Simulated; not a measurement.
**AlH3 (R-3c):V_Al, thermodynamic levels from a 64-atom cell**

Charge states of V_Al in AlH3 (R-3c), set against the band edges. Model: a cell of 64 host atoms with 1 Al taken out.

Method: place-levels on PBEsol runs: charge-transition levels and formation energies with image-charge correction and potential alignment at the atomic sites.

**1. The starting structure**

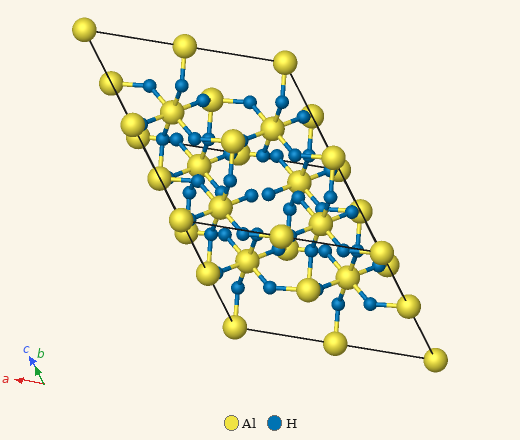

Start, viewed from a free direction; aluminium yellow, hydrogen blue. Bonds to atoms that aren't drawn are left out. Some periodic images of atoms are drawn too.

The cell holds 63 atoms: 15 Al and 48 H. Cell: a = 9.317 Å, b = 9.317 Å, c = 9.317 Å, α = 55.6°, β = 55.6°, γ = 55.6°. It derives from AlH3 (space group R-3c). Nearest the centre at fractional (0.500, 0.500, 0.500): H23 at 1.72 Å, H28 at 1.72 Å, H38 at 1.72 Å, H13 at 1.72 Å, H56 at 1.72 Å, H43 at 1.72 Å, H39 at 3.09 Å, H21 at 3.09 Å.

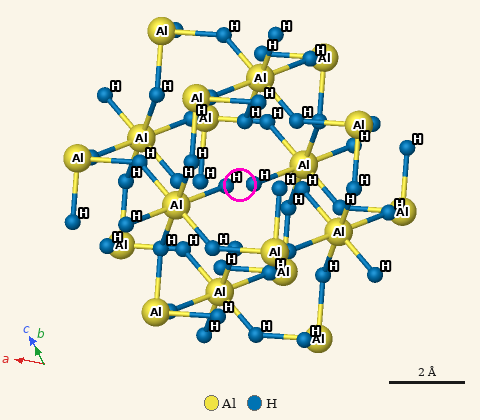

The atoms within 5 Å of the centre. A ring marks the centre wherever it is empty.

As a file:

```xyz
63
Lattice="4.3455 2.5088 7.8505 -4.3455 2.5088 7.8505 0.0000 -5.0177 7.8505" Properties=species:S:1:pos:R:3 pbc="T T T"
Al    0.0000    0.0000    5.8878
Al    0.0000    0.0000    0.0000
H    -0.7552    1.2008    4.9065
H     1.4175    0.0536    4.9065
H     0.6623    1.2544    6.8691
H    -1.4175   -0.0536    6.8691
H     0.7552   -1.2008    6.8691
H    -0.6623   -1.2544    4.9065
Al    0.0000   -2.5088    9.8131
Al    0.0000   -2.5088    3.9252
H    -0.7552   -1.3081    8.8318
H     1.4175   -2.4552    8.8318
H     0.6623   -1.2544   10.7944
H    -1.4175   -2.5625   10.7944
H     0.7552   -3.7096   10.7944
H    -0.6623   -3.7633    8.8318
Al   -2.1727    1.2544    9.8131
Al   -2.1727    1.2544    3.9252
H    -2.9279    2.4552    8.8318
H    -0.7552    1.3081    8.8318
H    -1.5104    2.5088   10.7944
H    -3.5902    1.2008   10.7944
H    -1.4175    0.0536   10.7944
H    -2.8350    0.0000    8.8318
Al   -2.1727   -1.2544   13.7383
Al   -2.1727   -1.2544    7.8505
H    -2.9279   -0.0536   12.7570
H    -0.7552   -1.2008   12.7570
H    -1.5104    0.0000   14.7196
H    -3.5902   -1.3081   14.7196
H    -1.4175   -2.4552   14.7196
H    -2.8350   -2.5088   12.7570
Al    2.1727    1.2544    9.8131
Al    2.1727    1.2544    3.9252
H     1.4175    2.4552    8.8318
H     3.5902    1.3081    8.8318
H     2.8350    2.5088   10.7944
H     0.7552    1.2008   10.7944
H     2.9279    0.0536   10.7944
H     1.5104    0.0000    8.8318
Al    2.1727   -1.2544   13.7383
Al    2.1727   -1.2544    7.8505
H     1.4175   -0.0536   12.7570
H     3.5902   -1.2008   12.7570
H     2.8350    0.0000   14.7196
H     0.7552   -1.3081   14.7196
H     2.9279   -2.4552   14.7196
H     1.5104   -2.5088   12.7570
Al    0.0000    2.5088   13.7383
Al    0.0000    2.5088    7.8505
H    -0.7552    3.7096   12.7570
H     1.4175    2.5625   12.7570
H     0.6623    3.7633   14.7196
H    -1.4175    2.4552   14.7196
H     0.7552    1.3081   14.7196
H    -0.6623    1.2544   12.7570
Al    0.0000    0.0000   17.6635
H    -0.7552    1.2008   16.6822
H     1.4175    0.0536   16.6822
H     0.6623    1.2544   18.6448
H    -1.4175   -0.0536   18.6448
H     0.7552   -1.2008   18.6448
H    -0.6623   -1.2544   16.6822
```

The host's dielectric constants go in as inputs: (4.97, 4.97, 5.17) for the electrons alone, (11.61, 11.61, 14.44) with the ions, computed on the host (DFPT, PBEsol).

The cell's shortest repeat is 8.7 Å.

**2. Charge states**

A transition level is the Fermi level at which two charge states cost the same, so each charge needs its own total energy, at its own relaxed structure.

Each atom starts 0.05 Å or so off its site in a random direction: a symmetric start keeps its symmetry, and would miss off-centre moves and Jahn–Teller distortions. Forces are taken at the zone centre alone. The cell holds 3 electrons more than the neutral one, with a uniform background that keeps it neutral on the whole.

One state's input; the others differ in charge, spin, start and seed, and in occupations where the table says so.

The input, qm3.relax/input.yaml:

```yaml
crystal:
  lattice:
    - [2.17272665, 1.25442433, 3.92522727]
    - [-2.17272665, 1.25442433, 3.92522727]
    - [0.0, -2.50884862, 3.92522728]
  atoms:
    - { symbol: Al, position: [0.5, 0.5, 0.5] }
    - { symbol: Al, position: [0.0, 0.0, 0.0] }
    - { symbol: H, position: [0.40241194, 0.75, 0.09758806] }
    - { symbol: H, position: [0.75, 0.09758806, 0.40241194] }
    - { symbol: H, position: [0.90241194, 0.59758806, 0.25] }
    - { symbol: H, position: [0.25, 0.90241194, 0.59758806] }
    - { symbol: H, position: [0.59758806, 0.25, 0.90241194] }
    - { symbol: H, position: [0.09758806, 0.40241194, 0.75] }
  supercell: [2, 2, 2]
  defects: [{ vacancy: 57 }]
total_charge: -3
basis:
  ecutwfc: 420
  xc_grid: 2
hamiltonian:
  xc: pbesol
kpoints:
  mp_grid: { grid: [1, 1, 1] }
scf:
  occupations: { method: fixed }
  max_iter: 100
output:
  forces: true
  charged_corrections:
    epsilon: [4.97, 4.97, 5.17]
    static_epsilon: [11.61, 11.61, 14.44]
relax:
  f_tol: 0.01
  max_steps: 80
  random_displacement: { amplitude: 0.05, seed: 2639 }
checkpoint:
  write: "../qm3.relax.run"
  compress: false
  write_wavefunctions: true
  write_every: 100000
```

On the command line:

```sh
$ dft run input.yaml --threads 2 --pin off --max-ram 3768MiB --backend cpu --events-out ev --progress --plain --runs-dir out
```

Defect states can disperse in a cell of this size, so the energy is taken again at a 2×2×2 shifted mesh, on the relaxed structure.

The run of this state that the levels use, under PBEsol:

The input, qm3.point/input.yaml:

```yaml
crystal:
  checkpoint: "../qm3.relax.run"
  host: checkpoint
total_charge: -3
basis:
  ecutwfc: 420
  xc_grid: 2
hamiltonian:
  xc: pbesol
kpoints:
  mp_grid: { grid: [2, 2, 2], shift: [0.5, 0.5, 0.5] }
scf:
  occupations: { method: fermi_dirac, width: 0.01 }
  max_iter: 100
output:
  forces: true
  eigenvalues: true
  charged_corrections:
    epsilon: [4.97, 4.97, 5.17]
    static_epsilon: [11.61, 11.61, 14.44]
    defect_position: [0.5, 0.5, 0.5]
  eigenstates: { localisation: true }
  populations: true
checkpoint:
  read: "../qm3.relax.run"
  write: "../qm3.point.run"
  compress: false
  write_wavefunctions: false
  write_every: 100000
```

Relaxations under PBEsol at the zone centre alone; times on 2 threads of Arm Neoverse V1, shared host:

| charge | moment (μB) | occupations | outcome | steps | largest displacement against the far atoms (Å) | time |
| --- | --- | --- | --- | --- | --- | --- |
| −3 | 0 | fixed | converged | 6 | 0.17 | 14 s |
| −2 | 1 | fixed | not converged | - | - | 57 s |
| −2 | 1 | fermi-dirac | converged | 30 | 2.22 | 2.7 min |
| −1 | 0 | fixed | not converged | - | - | 13 s |
| −1 | 0 | fermi-dirac | converged | 19 | 2.37 | 48 s |
| −1 | 2 | fixed | converged | 30 | 2.23 | 2.6 min |
| 0 | 1 | fixed | converged | 32 | 2.27 | 3.5 min |
| 0 | 3 | fixed | not converged | - | - | 47 s |
| 0 | 3 | fermi-dirac | converged | 51 | 2.21 | 4.3 min |
| +1 | 0 | fixed | converged | 27 | 2.59 | 60 s |
| +1 | 2 | fixed | converged | 35 | 2.56 | 3 min |

Single points under PBEsol at a 2×2×2 shifted mesh; times on 2 threads of Arm Neoverse V1, shared host:

```
charge  moment (μB)  occupations    outcome  time
    −3            0  fermi-dirac  converged  25 s
    −2            1  fermi-dirac  converged  64 s
    −1            0  fermi-dirac  converged  26 s
    −1            2  fermi-dirac  converged  69 s
     0            1  fermi-dirac  converged  64 s
     0            3  fermi-dirac  converged  62 s
    +1            0  fermi-dirac  converged  24 s
    +1            2  fermi-dirac  converged  64 s
```

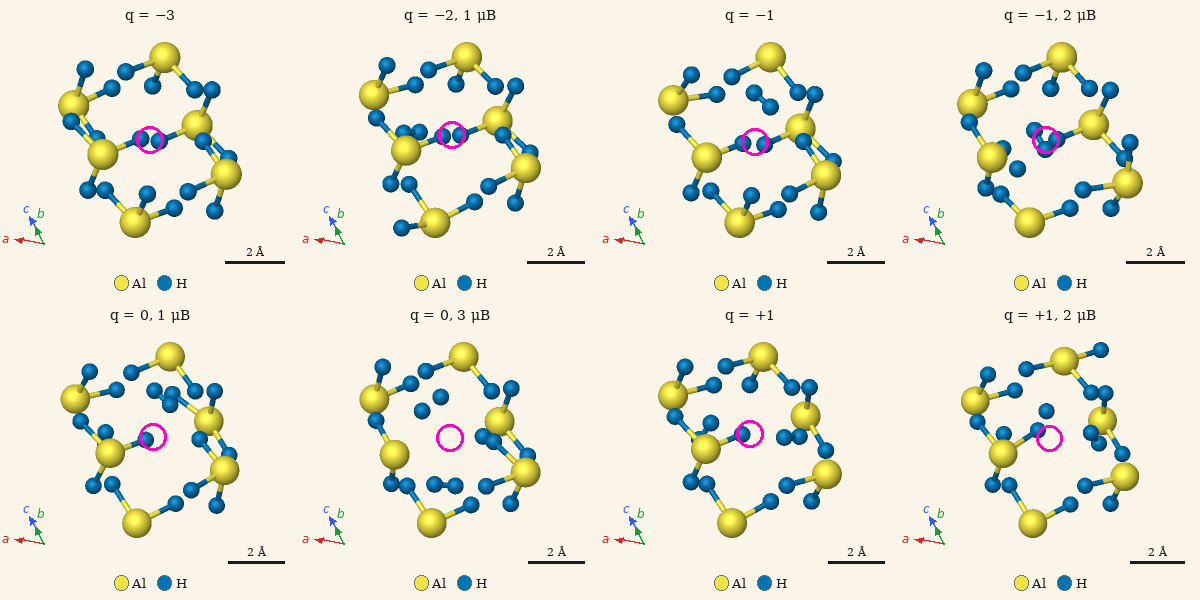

The structures near the centre after relaxation with PBEsol, by charge. A ring marks the centre wherever it is empty.

Distances (Å) from the ideal centre to the nearest atoms after relaxation with PBEsol:

| charge | moment (μB) | 1. | 2. | 3. | 4. | 5. | 6. |
| --- | --- | --- | --- | --- | --- | --- | --- |
| −3 | 0 | H 1.86 | H 1.86 | H 1.86 | H 1.86 | H 1.86 | H 1.86 |
| −2 | 1 | H 1.36 | H 1.71 | H 1.73 | H 1.79 | H 1.86 | H 1.87 |
| −1 | 0 | H 1.36 | H 1.73 | H 1.75 | H 1.82 | H 1.85 | H 1.88 |
| −1 | 2 | H 1.47 | H 1.59 | H 1.67 | H 1.79 | H 1.79 | H 1.82 |
| 0 | 1 | H 1.32 | H 1.68 | H 1.73 | H 1.73 | H 1.75 | H 1.88 |
| 0 | 3 | H 1.38 | H 1.40 | H 1.50 | H 1.58 | H 1.73 | H 1.77 |
| +1 | 0 | H 1.43 | H 1.46 | H 1.75 | H 1.76 | H 1.78 | H 1.88 |
| +1 | 2 | H 1.41 | H 1.54 | H 1.64 | H 1.71 | H 1.84 | H 1.88 |

**3. Levels against the band edges, PBEsol**

A charged cell interacts with its images and the background, and its potential has another zero than the host's. place-levels removes the first by a point-charge model, screened by the static dielectric constant since the ions have relaxed around the charge, and the second by comparing potentials at atoms far from the defect.

The host is a run of the defect-free crystal in the same cutoffs, grids and k-points, so that basis and sampling errors cancel in part in the differences. The host is run in a cell of 8 atoms on a matching mesh. Its band edges are searched through the zone by a band path, so the gap is smaller than, or equal to, that on the mesh. Chemical potentials are energies per atom of Al (fcc), run with the same functional and cutoff.

The input, levels.point.yaml:

```yaml
host:
  run: host.point.run
states: [qm3.point.run, qm2_M1.point.run, qm1.point.run, qm1_M2.point.run, q0_M1.point.run, q0_M3.point.run, qp1.point.run, qp1_M2.point.run]
geometry_from:
  qm3.point.run: qm3.relax.run
  qm2_M1.point.run: qm2_M1.relax_smeared.run
  qm1.point.run: qm1.relax_smeared.run
  qm1_M2.point.run: qm1_M2.relax.run
  q0_M1.point.run: q0_M1.relax.run
  q0_M3.point.run: q0_M3.relax_smeared.run
  qp1.point.run: qp1.relax.run
  qp1_M2.point.run: qp1_M2.relax.run
  host.point.run: host.relax.run
chemical_potentials:
  Al:
    energy: -524.553864
    dataset: <sha256 of the dataset>
```

On the command line:

```sh
$ dft place-levels levels.point.yaml -- --threads 2 --pin off --max-ram 3768MiB
```

Numbers of over 12 decimals in the logs are rounded to 6 here.

The log of the run:

```text
[... repeated set-up lines and file paths are left out, and long positions are rounded to six places ...]
(+1/0) 2.428 eV above the valence edge (+3.016 eV without the band-filling correction), in the conduction band; not on the lower envelope
(0/-1) 2.162 eV above the valence edge (+1.573 eV without the band-filling correction), 0.165 eV under the conduction edge; not on the lower envelope
(-1/-2) 2.335 eV above the valence edge (+3.458 eV without the band-filling correction), in the conduction band
(-2/-3) 3.878 eV above the valence edge (+2.755 eV without the band-filling correction), in the conduction band
(+1/-1) 2.295 eV above the valence edge, 0.032 eV under the conduction edge: charges between them are lowest nowhere
formation energy of charge +1: +0.641 eV with the Fermi level at the valence edge
formation energy of charge 0: +3.068 eV with the Fermi level at the valence edge
formation energy of charge -1: +5.230 eV with the Fermi level at the valence edge
formation energy of charge -2: +7.565 eV with the Fermi level at the valence edge
formation energy of charge -3: +11.443 eV with the Fermi level at the valence edge
  edges by pbesol, gap 2.327 eV; the host is sampled to repeats of 17.38 Å
  the defect's cells are sampled to repeats of 17.38 Å, like sampling
  charge +1: -8620.3803 eV with its correction of -0.153 eV, at epsilon [11.61, 11.61, 14.44], aligned at sites: -0.3612 eV, mean over 9 atomic sites at or beyond 4.35 Å from the defect at [0.5000, 0.5000, 0.5000], with +0.000000 for the charge's moments and [...]
  charge 0: +0.000 eV for its dipole among its images, +0.000 omitted
  charge -1: -8612.6321 eV with its correction of +0.585 eV, at epsilon [11.61, 11.61, 14.44], aligned at sites: -0.3772 eV, mean over 9 atomic sites at or beyond 4.35 Å from the defect at [0.5000, 0.5000, 0.5000], with +0.000000 for the charge's moments and [...]
  charge -2: -8607.5945 eV with its correction of +1.228 eV, at epsilon [11.61, 11.61, 14.44], aligned at sites: -0.1982 eV, mean over 9 atomic sites at or beyond 4.35 Å from the defect at [0.5000, 0.5000, 0.5000], with +0.000000 for the charge's moments and [...]
  charge -3: -8603.2601 eV with its correction of +3.062 eV, at epsilon [11.61, 11.61, 14.44], aligned at sites: -0.3966 eV, mean over 9 atomic sites at or beyond 4.35 Å from the defect at [0.5000, 0.5000, 0.5000], with +0.000000 for the charge's moments and [...]
  charge +1: states[7] (qp1_M2.point.run) stands 2.278 eV higher, with a moment of 2.00 μB against 0.00
  charge 0: states[5] (q0_M3.point.run) stands 2.098 eV higher, with a moment of 3.00 μB against 1.00
  states[5] (q0_M3.point.run): levels filled in part (TS 0.001 eV): its energy is of no whole electron's
  charge -1: states[3] (qm1_M2.point.run) stands 1.760 eV higher, with a moment of 2.00 μB against 0.00
  of states[6] (qp1.point.run): how wide its charge is, is not read beside other atoms or cores, and a band state would take no correction. [...]
  of states[4] (q0_M1.point.run): a band-filling correction moves a carrier to the host's band edge, which changes its energy by -0.589 eV; [...]
  of states[2] (qm1.point.run): how wide its charge is, is not read beside other atoms or cores, and a band state would take no correction. [...]
  of states[1] (qm2_M1.point.run): how wide its charge is, is not read beside other atoms or cores, and a band state would take no correction. [...]
  of states[0] (qm3.point.run): how wide its charge is, is not read beside other atoms or cores, and a band state would take no correction. [...]
  of states[7] (qp1_M2.point.run): how wide its charge is, is not read beside other atoms or cores, and a band state would take no correction. [...]
  of states[5] (q0_M3.point.run): its alignment with the host at atomic sites is doubtful: the mean over the far sites moves by +0.0627 eV from their farther parts to their nearer, more than 0.05 eV. [...]
  of states[3] (qm1_M2.point.run): how wide its charge is, is not read beside other atoms or cores, and a band state would take no correction. [...]
```

Wall time 0.44 s (2 threads of Arm Neoverse V1, shared host).

(Continued in part 2 of 2.)

[Logs are printed without paths, hosts, clocks, repeated set-up lines and the standing remarks that a program may print on its own settings, such as how far it seeks lower states.]

[Hosts, paths, dates, database ids (printed as entryN), source tags and the programs' standing remarks are cut or masked in the printed files.]

[Where a table of states has a column of steps, it counts the stored structures, which are thinned; the runs took as many ionic steps or more.]

[A defect's name tells the site on which it was built; relaxed atoms can leave that site.]

[For some hosts the program warned that the k-mesh of the response run may be too coarse for force constants and the static dielectric constant; such warnings are not shown here.]
